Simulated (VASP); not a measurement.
# Electron bands of HfS₂ under strain

HfS₂ (space group P3̄m1, No. 164), a = 3.640 Å and c = 6.056 Å. Computed with PBE in VASP (8 × 8 × 6 k-points). Changes of the cell edges count from the unstrained cell. Each panel has its zero at its own valence-band top.

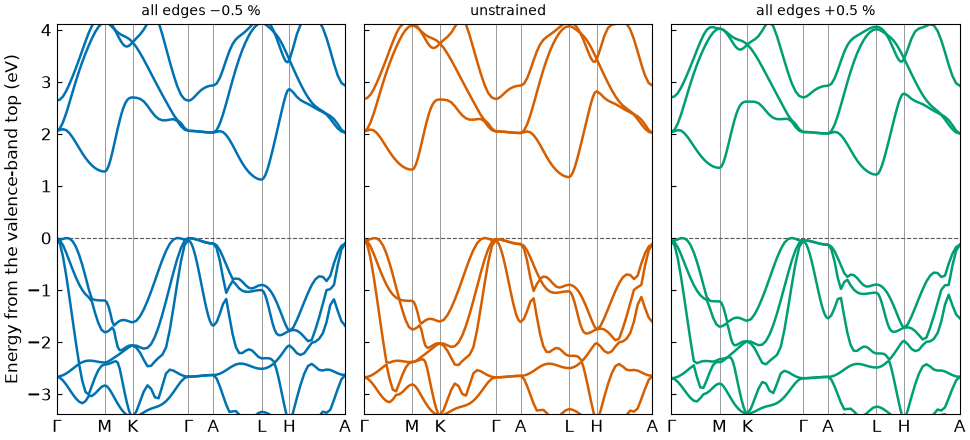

| cell | gap on the path (eV) | smallest vertical gap (eV) | valence top | conduction bottom |
| --- | --- | --- | --- | --- |
| all edges −0.5 % | 1.12 | 1.99 | between Γ and K (about 20 % of the way from Γ) | L |
| unstrained | 1.17 | 1.99 | between Γ and K (about 20 % of the way from Γ) | L |
| all edges +0.5 % | 1.22 | 1.99 | between Γ and K (about 20 % of the way from Γ) | L |

The gap on this path is largest at all edges +0.5 %, 1.22 eV, and smallest at all edges −0.5 %, 1.12 eV. Gaps from PBE tend to fall short of measured ones, often by a third or more. Spin–orbit coupling is left out; with Hf in the crystal it would split and shift some of these bands, gaps included.

Run times and hardware (VASP, SCF and bands, PBE, HfS2, 3 atoms, k-mesh 8×8×6, cutoff 400 eV): 3 runs, 30 to 38 s each, on 4 MPI ranks of Intel Xeon Platinum 8488C (Sapphire Rapids), shared host.
